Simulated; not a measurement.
## AlHF2: single-point calculation

The run: single-point calculation of AlHF2. Method and program: RKS wB97M-V/def2-TZVPP.

The geometry comes from this level: PBE0-D4/def2-TZVP.

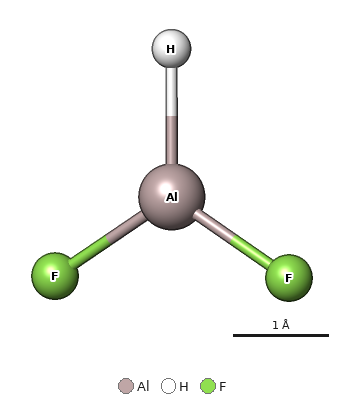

Fig. 1: The structure (ball-and-stick view, seen at an oblique angle). Sticks mark near contacts. Bond lengths as drawn: Al–F 1.64 Å and Al–H 1.56 Å.

### Input file
```yaml
crystal:
  periodic: [false, false, false]
  atoms:
    - {symbol: Al, position_ang: [-1.156088, 1.019213, 0.927255]}
    - {symbol: H, position_ang: [-0.734391, 2.211223, 0.014683]}
    - {symbol: F, position_ang: [-2.152580, -0.157619, 0.372425]}
    - {symbol: F, position_ang: [-0.616346, 0.904747, 2.470429]}
basis:
  gaussian: {orbitals: def2-TZVPP}
hamiltonian: {xc: {name: wB97M-V}}
```

Hardware: 8 threads of Intel Xeon, 31 GiB of memory available, shared host.

Launch command:
```bash
dft run in.yaml --threads 8 --pin off --events-out ev --progress --plain --max-ram 19148MiB
```

### Output
```
Functional definition: wB97M-V
  name "wB97M-V"
  cite "Mardirossian & Head-Gordon, J. Chem. Phys. 144, 214110 (2016) doi:10.1063/1.4952647"
  cite "Becke, J. Chem. Phys. 107, 8554 (1997) doi:10.1063/1.475007"
  cite "Vydrov & Van Voorhis, J. Chem. Phys. 133, 244103 (2010) doi:10.1063/1.3521275"
  # Of w^i u^j: cxij and so on, Table III.
  parameter omega = 0.3/bohr
  parameter cx = 0.15
  parameter cx01 = 1.007
  parameter cx10 = 0.259
  parameter css00 = 0.443
  parameter css04 = -1.437
  parameter css10 = -4.535
  parameter css20 = -3.390
  parameter css43 = 4.278
  parameter cos00 = 1.000
  parameter cos10 = 1.358
  parameter cos20 = 2.924
  parameter cos21 = -8.812
  parameter cos60 = -1.390
  parameter cos61 = 9.142
  parameter b = 6.0
  parameter c = 0.01
  gx(w, u) = 1 - cx + cx01*u + cx10*w
  gss(w, u) = css00 + css04*u^4 + css10*w + css20*w^2 + css43*w^4*u^3
  gos(w, u) = cos00 + cos10*w + (cos20 + cos21*u)*w^2 + (cos60 + cos61*u)*w^6
  exchange = spin_sum(e_x_unif_sr(omega)*gx(b97_w, b97_u_x)) + cx*exact_x_sr(omega) + exact_x_lr(omega)
  correlation = spin_sum(e_c_pw_mod_same_spin*gss(b97_w, b97_u_same))
      + integral(e_c_pw_mod_opposite_spin*gos(b97_w_opposite, b97_u_opposite)) + vv10(b, c)
643 factors; their error is unknown
138 factors; integrals over basis functions are off by at most 1.7e-5 eV
mean field evaluation 1: about -12048.1516 eV, gradient 5.0e1 eV
mean field evaluation 2: about -12046.9209 eV, gradient 6.3e1 eV
mean field evaluation 4: about -12051.9010 eV, gradient 2.7e-1 eV
mean field evaluation 8: about -12051.9191 eV, gradient 5.0e-3 eV
mean field -12051.91909790 eV, -442.8998577636 hartree, gradient 3.2e-6 eV, S^2 0.000000; 0 other end points of the search recorded, 0 dependent functions left out
reference -12051.91914197 eV, -442.8998593832 hartree; 16, 16 occupied and 102, 102 virtual orbitals, 643 factors
Total energy: -12051.91914197 eV, -442.8998593832 hartree
```

### Results in brief

| quantity | value |
| --- | --- |
| outcome | converged |
| total energy | −12051.9191 eV |
| SCF solution under orbital rotations | stable |
| wall time | 0.65 s (CPU time 3.4 s) |
| peak memory | 0.51 GiB |
